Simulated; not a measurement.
# AgCl: vibrational heat capacity

AgCl (space group Fm3̄m, No. 225), a = 5.545 Å. The phonons behind the curve were computed with r²SCAN from force constants that density-functional perturbation theory gave on 4 × 4 × 4 wavevectors (a plane-wave cutoff of 500 eV and 8 × 8 × 8 k-points), at the computed lattice constants.

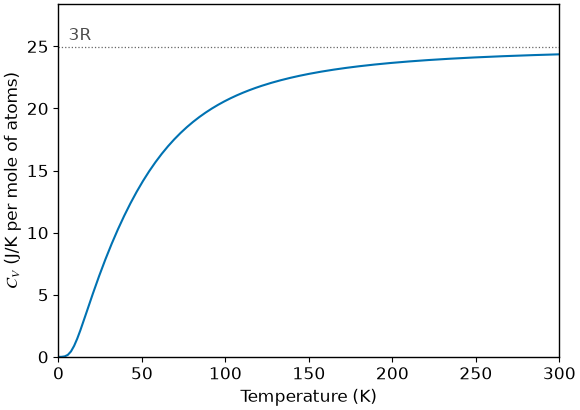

At 300 K the heat capacity is 24.4 J/K per mole of atoms, 98 % of the classical 3R = 24.9. Half of 3R is reached at 44 K and 90 % at 138 K. The highest phonon frequency is 196 cm⁻¹, which corresponds to 282 K: far below that temperature the stiffest modes are hardly excited. All of this is harmonic, at constant volume.

Run time: 6.1 min on 4 threads of Arm Neoverse V2, shared host (DFPT phonons, r2SCAN, AgCl, 2 atoms, k-mesh 8×8×8, cutoff 500 eV, q-mesh 4×4×4).
